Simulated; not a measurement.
# Optical spectrum of NiHS2 (model structure), level by level, part 2 of 2

Settings are changed, step by step, from a base run on NiHS2 (model structure). The cell was made here by substitution or stacking, whether or not such a phase is known.

DFT, PBE+U, plane-wave PAW, default files, scalar-relativistic, independent-particle optical response without local fields.

So far. Step 4 (Cutoff, 300 eV): The strongest peak stays at 7.46 eV, in 55 % of the base run's time. Step 5 (Functional LDA): The strongest peak goes from 7.46 to 7.30 eV, at about the same cost.

### Step 7. Biaxial strain, x +2.0 %, y +2.0 %

How does the response follow a deformation of the cell?

Input file input.yaml:

```yaml
crystal:
  lattice:
    - [3.7998690294, 0.0697100697, 0.0]
    - [2.1763789771, 3.1156441842, 0.0]
    - [0.0, 0.0, 31.3947733633]
  atoms:
    - { symbol: Ni, position: [0.5716659949, 0.5716659949, 0.2822766231], spin: 1.0 }
    - { symbol: S, position: [-0.0004255885, -0.0004255885, 0.3301969632] }
    - { symbol: S, position: [0.234938265, 0.234938265, 0.247300917] }
    - { symbol: H, position: [0.1810355586, 0.1810355586, 0.3502861015] }
  periodic: [true, true, false]
magnetization:
  spin_polarized: true
kpoints:
  mp_grid: { grid: [11, 11, 1] }
scf:
  occupations: { method: fermi_dirac, width: 0.1 }
hamiltonian:
  xc: pbe
  pseudopotentials: { kind: paw }
  hubbard: [{ species: Ni, l: d, u_eff: 6.2 }]
output:
  optics:
    e_range: [0, 10]
    de: 0.05
    sigma: 0.1
    drude_damping: 0.1
    nscf_kmesh: { grid: [20, 20, 1] }
    bands: { spectra_wanted_up_to: 10 }
```

Run with:

```bash
$ dft run input.yaml --threads 4 --pin off --max-ram 8192MiB --backend cpu --events-out ev --progress --plain --runs-dir out
```

Numbers of over 12 decimals in the logs are rounded to 6 here.

The program printed:

```text
[...]
Crystal: 4 atoms, lattice volume = 366.921 Å³
Basis set: ecut = 420 eV, 7247 PW (Γ)
Bands: 20, of which v1, the nominal top of the filled ones, is band 16 counted from 1 (15 counted from 0)
[...]
k-points: 36 of 121 (time reversal used)
[...]
SCF 1 converged in 47 iterations: F = -7657.765326 eV  dr2 = 9.02e-13
[...]
k-points: 61 of 121 (time reversal used)
[...]
SCF converged after 47 iterations
Magnetization: 1.0017 μB (16.0008 up, 14.9992 down)
[...]
Free energy (F): -7657.765326 eV
[...]
Fermi energy:    -5.609391 eV
[...]
(head of the table of spectra)
# intraband_term = drude
# n_periodic_directions = 2
[...]
# eps1_interband_at_0_completed(xx yy zz) = 5.280671 7.695787 2.170338
# k_sum = mesh_cells
# eps2_relative_error = 0.0005
# drude_weight_relative_error = 0.0140
# eps1_interband_at_0_relative_error = 0.0037
# f_sum_interband_n_eff(xx yy zz) = 14.533915 14.454732 14.349122
# f_sum_interband_n_eff_momentum_only(xx yy zz) = 15.759366 15.701903 15.671420
# fermi_ev = -5.607074
# fermi_mp_grid = 20 20 1
# fermi_mp_shift = 0 0 0
# occupation_method = fermi_dirac
# smearing_width_ev = 1e-1
# drude_damping_ev = 1e-1
[...]
# drude_plasma_energy_ev(xx yy zz) = 0.504674 0.579954 0.000000
# f_sum_intraband_n_eff(xx yy zz) = 0.067777 0.089505 0.000000
# f_sum_n_eff(xx yy zz) = 14.601691 14.544236 14.349122 of n_electrons = 31.000000
```

The job ended after 9 min (4 threads of Arm Neoverse V2, shared host; peak memory 4.8 GiB; 31 min of CPU time).

This step gave:

- absolute magnetization: 1.698 μB
- site moments: 1.253, -0.009723, -0.1601, 0.002932 μB
- strongest absorbance peak: 7.344 eV
- peak absorbance: 15.39 %
- bands summed: 57
- spectra valid up to: 15.76 eV
- program's estimate of the k-sum error in Im epsilon: 0.05 %
- electrons in the f-sum: 14.60

The atoms keep their fractional positions in the strained cell; they aren't relaxed. The gap is so small that the smearing puts carriers across it; at a true gap they would be absent, and excitons are missing too.

The absorbance of the free sheet, E ∥ x has structure finer than the step of the table below, so its rows give means over 0.5 eV, whole bins alone (the curve runs from 0.3 to 10 eV). Peaks (eV: height): base run 3.15: 6.30, 4.35: 4.71, 5.35: 6.42, 7.45: 14.9, 8.90: 13.2; biaxial strain, x +2.0 %, y +2.0 % 3.15: 5.76, 4.40: 4.75, 7.35: 15.4, 8.70: 13.2.

The runs together, line E ∥ x. Absorbance of the free sheet, E ∥ x against photon energy; means over each step:

| photon energy (eV) | base run (%) | biaxial strain, x +2.0 %, y +2.0 % (%) |
| --- | --- | --- |
| 1.0 | 2.87 | 2.63 |
| 1.5 | 2.19 | 1.85 |
| 2.0 | 3.12 | 2.87 |
| 2.5 | 3.13 | 3.00 |
| 3.0 | 4.51 | 4.27 |
| 3.5 | 2.23 | 2.19 |
| 4.0 | 2.81 | 3.05 |
| 4.5 | 4.48 | 4.17 |
| 5.0 | 4.45 | 3.98 |
| 5.5 | 5.14 | 5.01 |
| 6.0 | 7.79 | 8.53 |
| 6.5 | 9.21 | 9.19 |
| 7.0 | 9.92 | 10.5 |
| 7.5 | 14.0 | 13.4 |
| 8.0 | 10.6 | 9.62 |
| 8.5 | 10.9 | 11.3 |
| 9.0 | 12.5 | 11.5 |
| 9.5 | 9.88 | 9.45 |

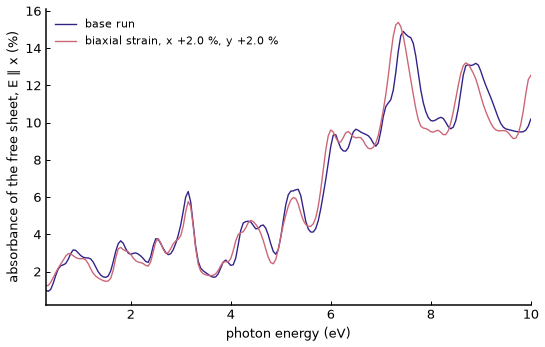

Absorbance of the free sheet, E ∥ x, plotted against photon energy.

The strongest peak goes from 7.46 to 7.34 eV, at about the same cost.

### Step 8. Cost and result

Missteps, static runs and runs along another axis are left out of this table.

Times are for 4 threads of Arm Neoverse V2, shared host. Results by setting:

| no. | run | strongest absorbance peak (eV) | time | memory (GiB) |
| --- | --- | --- | --- | --- |
| 1 | spectrum | 7.455 | 9.1 min | 4.6 |
| 2 | cutoff, 300 eV | 7.461 | 5 min | 3.7 |
| 3 | functional LDA | 7.295 | 8.7 min | 4.6 |
| 4 | biaxial strain, x +2.0 %, y +2.0 % | 7.344 | 9 min | 4.8 |

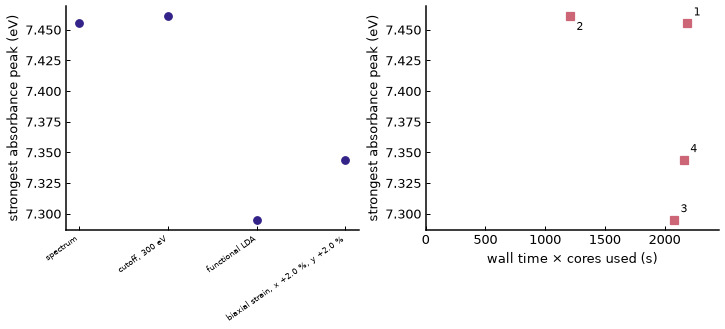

The series as plots; the last panel sets the first result against cost, with the runs numbered as in the table.

### Step 9. What came out

```json
{"strongest absorbance peak": "7.46 eV", "peak absorbance": "14.9 %"}
```

What this shows: In the base run the highest peak of the absorbance, the carriers’ rise at the lowest energies apart, is 14.9 % of normally incident light, at 7.46 eV (E ∥ x, up to 10 eV). The carriers' damping of 0.1 eV is typed, not computed; it shapes the response at the lowest energies. The magnetic state comes from one start and need not be the lowest. In the base run the cell is 31.4 Å high, and the in-plane polarisability is (ε − 1) times that height over 4π; a run in another cell uses its own height. Bands touch or overlap by little at this level, so the carriers are few and their weight hangs on smearing, mesh and functional. The Fermi-Dirac width of 0.1 eV acts as an electron temperature of 1200 K in the carriers' term.

[Logs are printed without paths, hosts, clocks, repeated set-up lines and the standing remarks that a program may print on its own settings, such as how far it seeks lower states.]

[Hosts, paths, dates, database ids (printed as entryN), source tags and the programs' standing remarks are cut or masked in the printed files.]
